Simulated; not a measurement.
# The cluster KBr2 (doublet): one molecule under many settings

How do the results and run time of the cluster KBr2 (doublet) respond when the settings are drawn wide?

Method: the settings change from run to run; program: unnamed code, Gaussian basis.

1 further run of the same task is left out (set aside as unsound or not needed).

## (1) The relaxed structure

The structure was relaxed beforehand with PBE-D4 in a triple-zeta def2 set.

3 atoms, charge 0, spin multiplicity 2.

Atoms are counted from 1 here; the program's logs count them from 0.

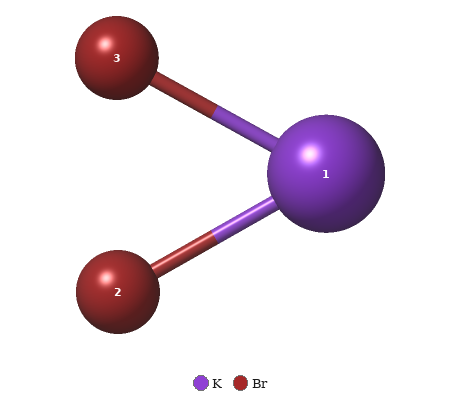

The geometry (potassium purple, bromine red); atoms are numbered from 1 in the order of the file.

## (2) PBE0/def2-mTZVPP

Set apart from the defaults: charge +1, multiplicity 1, a grid of angular degree 47, D3(BJ) dispersion.

The input, in.yaml:

```yaml
crystal:
  periodic: [false, false, false]
  atoms:
    - {symbol: K, position_ang: [-1.097047, 0.231142, -1.362124]}
    - {symbol: Br, position_ang: [-0.571011, 0.125733, 1.623696]}
    - {symbol: Br, position_ang: [1.668058, -0.356874, -0.261562]}
basis:
  gaussian: {orbitals: def2-mTZVPP, final_grid: {core_spheres: 20, valence_spheres: 16, degree: 47}}
total_charge: 1
hamiltonian: {xc: {name: PBE0}, dispersion: d3bj}
```

Started as:

```
$ dft run in.yaml --threads 2 --pin off --events-out ev --progress --plain --max-ram 4352MiB
```

Standard output:

```text
Functional definition: PBE0
  name "PBE0"
  cite "Adamo & Barone, J. Chem. Phys. 110, 6158 (1999) doi:10.1063/1.478522"
  cite "Perdew, Burke & Ernzerhof, Phys. Rev. Lett. 77, 3865 (1996) doi:10.1103/PhysRevLett.77.3865"
  parent pbe
  parameter a = 0.25
  parameter kappa = 0.804
  parameter beta = 0.06672455060314922
  exchange = (1 - a)*pbe_x(kappa = kappa, mu = beta*pi^2/3) + a*exact_x
  correlation = pbe_c(beta = beta)
861 factors; integrals over basis functions are off by at most 3.3e-4 eV
mean field evaluation 1: about -156388.8837 eV, gradient 1.9e1 eV
mean field evaluation 2: about -156389.4302 eV, gradient 1.8e1 eV
mean field evaluation 4: about -156389.9310 eV, gradient 2.8e-1 eV
mean field evaluation 8: about -156389.9381 eV, gradient 3.5e-2 eV
mean field evaluation 16: about -156389.9381 eV, gradient 1.4e-5 eV
mean field -156389.93810944 eV, -5747.2242206147 hartree, gradient 1.4e-5 eV, S^2 0.000000; 0 other end points of the search recorded, 0 dependent functions left out
reference -156389.93814329 eV, -5747.2242218585 hartree; 44, 44 occupied and 46, 46 virtual orbitals, 861 factors
Total energy: -156390.01884366 eV, -5747.2271875423 hartree
```

Wall time 3.2 s (2 threads of Arm Neoverse V1, shared host).

## (3) wB97X-V/ANO-RCC-VTZP

This run has charge -1, multiplicity 1, unrestricted orbitals.

The input, in.yaml:

```yaml
crystal:
  periodic: [false, false, false]
  atoms:
    - {symbol: K, position_ang: [-1.097047, 0.231142, -1.362124]}
    - {symbol: Br, position_ang: [-0.571011, 0.125733, 1.623696]}
    - {symbol: Br, position_ang: [1.668058, -0.356874, -0.261562]}
basis:
  gaussian: {orbitals: ANO-RCC-VTZP}
total_charge: -1
magnetization: {spin_polarized: true, initial_magnetization: 0}
hamiltonian: {xc: {name: wB97X-V}}
output: {forces: true}
```

The command is unchanged.

Standard output (excerpt; [...] marks lines left out):

```text
Functional definition: wB97X-V
  name "wB97X-V"
  cite "Mardirossian & Head-Gordon, Phys. Chem. Chem. Phys. 16, 9904 (2014) doi:10.1039/C3CP54374A"
  cite "Becke, J. Chem. Phys. 107, 8554 (1997) doi:10.1063/1.475007"
  cite "Vydrov & Van Voorhis, J. Chem. Phys. 133, 244103 (2010) doi:10.1063/1.3521275"
[...]
      + integral(e_c_pw_opposite_spin*poly(b97_u_opposite, cos0, cos1)) + vv10(b, c)
856 factors; integrals over basis functions are off by at most 8.3e-4 eV
213 factors; integrals over basis functions are off by at most 1.0e-4 eV
[...]
mean field -158219.54239864 eV, -5814.4609380922 hartree, gradient 8.1e-6 eV, S^2 0.000000; 0 other end points of the search recorded, 0 dependent functions left out
[...]
reference -158219.54239606 eV, -5814.4609379975 hartree; 45, 45 occupied and 79, 79 virtual orbitals, 856 factors
Total energy: -158219.54239606 eV, -5814.4609379975 hartree
Relativity: scalar
Atom 0 at    -1.097047     0.231142    -1.362124 Å, force     0.573461    -0.120825     0.712057 eV/Å
Atom 1 at    -0.571011     0.125733     1.623696 Å, force    -2.011597     0.432189     1.096258 eV/Å
Atom 2 at     1.668058    -0.356874    -0.261562 Å, force     1.438135    -0.311364    -1.808315 eV/Å
Dipole moment:    -1.470949     0.309921    -1.826379 e Å
```

It took 42 s on 2 threads of Arm Neoverse V1, shared host; peak memory 0.71 GiB.

Largest force 2.331 eV/Å, ⟨S²⟩ 0.000.

## (4) SPW92/def2-SVPD

Set apart from the defaults: atoms shaken by 0.08 Å.

The input, in.yaml:

```yaml
crystal:
  periodic: [false, false, false]
  atoms:
    - {symbol: K, position_ang: [-1.096706, 0.294098, -1.341722]}
    - {symbol: Br, position_ang: [-0.551778, -0.067295, 1.756976]}
    - {symbol: Br, position_ang: [1.705749, -0.432999, -0.258347]}
basis:
  gaussian: {orbitals: def2-SVPD}
magnetization: {spin_polarized: true, initial_magnetization: 1}
hamiltonian: {xc: {name: SPW92}}
scf: {omitted_lower_state_checks: [starts]}
output: {forces: true}
```

Same command.

Standard output (excerpt; [...] marks lines left out):

```text
Functional definition: SPW92
  name "SPW92"
  cite "Dirac, Proc. Camb. Phil. Soc. 26, 376 (1930) doi:10.1017/S0305004100016108"
  cite "Slater, Phys. Rev. 81, 385 (1951) doi:10.1103/PhysRev.81.385"
  cite "Perdew & Wang, Phys. Rev. B 45, 13244 (1992) doi:10.1103/PhysRevB.45.13244"
[...]
1176 factors; their error is unknown
[...]
mean field -156159.68089570 eV, -5738.7624240836 hartree, gradient 1.5e-5 eV, S^2 0.750789; 0 other end points of the search recorded, 0 dependent functions left out
[...]
reference -156159.68095145 eV, -5738.7624261325 hartree; 45, 44 occupied and 64, 65 virtual orbitals, 1176 factors
Total energy: -156159.68095145 eV, -5738.7624261325 hartree
Atom 0 at    -1.096706     0.294098    -1.341722 Å, force     0.297222    -0.101390     0.433560 eV/Å
Atom 1 at    -0.551778    -0.067295     1.756976 Å, force     0.194578    -0.001385    -0.569280 eV/Å
Atom 2 at     1.705749    -0.432999    -0.258347 Å, force    -0.491800     0.102775     0.135720 eV/Å
Dipole moment:    -1.247189     0.404762    -1.547759 e Å
Checks for a lower state left out: starts
```

It took 2.1 s on 2 threads of Arm Neoverse V1, shared host.

Largest force 0.602 eV/Å, dipole 9.74 D, ⟨S²⟩ 0.751.

## (5) wPBEh/def2-TZVPP

The input, in.yaml:

```yaml
crystal:
  periodic: [false, false, false]
  atoms:
    - {symbol: K, position_ang: [-1.097047, 0.231142, -1.362124]}
    - {symbol: Br, position_ang: [-0.571011, 0.125733, 1.623696]}
    - {symbol: Br, position_ang: [1.668058, -0.356874, -0.261562]}
basis:
  gaussian: {orbitals: def2-TZVPP}
magnetization: {spin_polarized: true, initial_magnetization: 1}
hamiltonian: {xc: {name: wPBEh}}
scf: {omitted_lower_state_checks: [starts]}
```

Same command.

Standard output (excerpt; [...] marks lines left out):

```text
Functional definition: wPBEh
  name "wPBEh"
  cite "Heyd, Scuseria & Ernzerhof, J. Chem. Phys. 118, 8207 (2003) doi:10.1063/1.1564060"
  cite "Krukau, Vydrov, Izmaylov & Scuseria, J. Chem. Phys. 125, 224106 (2006) doi:10.1063/1.2404663"
  cite "Heyd & Scuseria, J. Chem. Phys. 120, 7274 (2004) doi:10.1063/1.1668634"
  cite "Ernzerhof & Perdew, J. Chem. Phys. 109, 3313 (1998) doi:10.1063/1.476928"
  cite "Perdew, Burke & Ernzerhof, Phys. Rev. Lett. 77, 3865 (1996) doi:10.1103/PhysRevLett.77.3865"
  parent pbe
[...]
968 factors; integrals over basis functions are off by at most 8.2e-4 eV
71 factors; integrals over basis functions are off by at most 4.5e-6 eV
[...]
mean field -156398.50982600 eV, -5747.5392253881 hartree, gradient 7.6e-5 eV, S^2 0.753810; 0 other end points of the search recorded, 0 dependent functions left out
reference -156398.50987550 eV, -5747.5392272073 hartree; 45, 44 occupied and 84, 85 virtual orbitals, 968 factors
Total energy: -156398.50987550 eV, -5747.5392272073 hartree
Checks for a lower state left out: starts
```

Run time: 7.5 s. Hardware: 2 threads of Arm Neoverse V1, shared host.

⟨S²⟩ 0.754.

## (6) All runs side by side

```
               level  charge  multiplicity  geometry  functions  energy (eV)   time
    PBE0/def2-mTZVPP       1             1   relaxed         90  -156390.019  3.2 s
wB97X-V/ANO-RCC-VTZP      -1             1   relaxed        124  -158219.542   42 s
     SPW92/def2-SVPD       0             2    shaken        109  -156159.681  2.1 s
    wPBEh/def2-TZVPP       0             2   relaxed        129  -156398.510  7.5 s
```

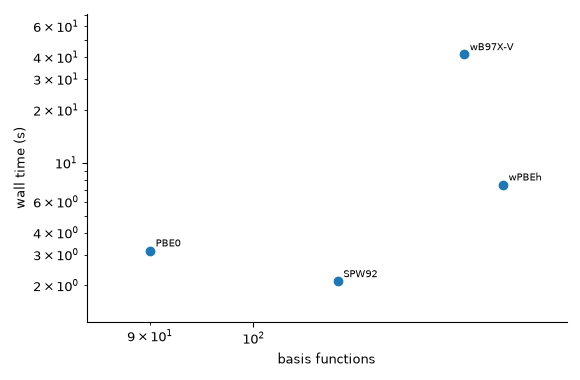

Wall time against the number of basis functions (shared host).

## (7) Results

| quantity | value |
| --- | --- |
| runs | 4 |
| quickest | SPW92/def2-SVPD, 2.1 s |
| slowest | wB97X-V/ANO-RCC-VTZP, 42 s |

The runs differ in state or geometry as well as level, so their energies can't be set against each other. wB97X-V/ANO-RCC-VTZP took 20 times as long as SPW92/def2-SVPD. The jobs differ in tasks and options as well as level.
